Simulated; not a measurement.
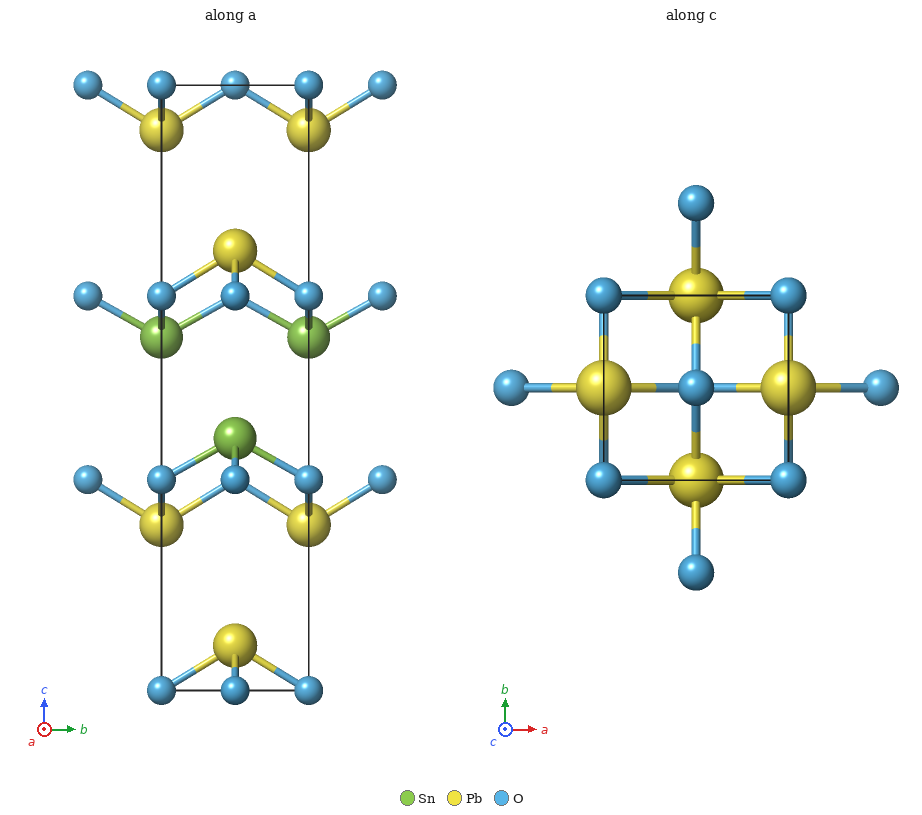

Shown here is a ball-and-stick view of the crystal, taken along the a axis and along the c axis. Atoms at the boundary of the conventional unit cell (the box) are drawn once for each face, edge or corner they touch. A few atoms beyond the faces are included.

SnPb2O3, space group P4/nmm (No. 129), a = 3.99 Å, b = 3.99 Å, c = 16.39 Å, α = 90.00°, β = 90.00°, γ = 90.00°.

Run with DFT PBE, scalar-relativistic, plane waves, PAW and these settings: cutoff 420 eV, an 8×8×2 k-point grid, Gaussian smearing of 0.02 eV, no spin polarisation.

### Does it come out as a metal, or with a gap?

A semiconductor at this level, with a gap of 1.22 eV on the k-mesh (the true edges may lie between mesh points, so the gap can be somewhat smaller).

It goes back to a structure type filled with these elements by a generator (whether the compound takes this form wasn't checked). Earlier steps of the study may have refined or changed the cell and positions. An electronic-structure calculation with the program was run on it.

The run behind this (12 atoms in its input, 3 SCF iterations) took 16 s (wall time) on one thread of AMD EPYC 9R45 (Zen 5), with a peak memory of 0.74 GiB. The host was shared with other jobs. The program was a development build.
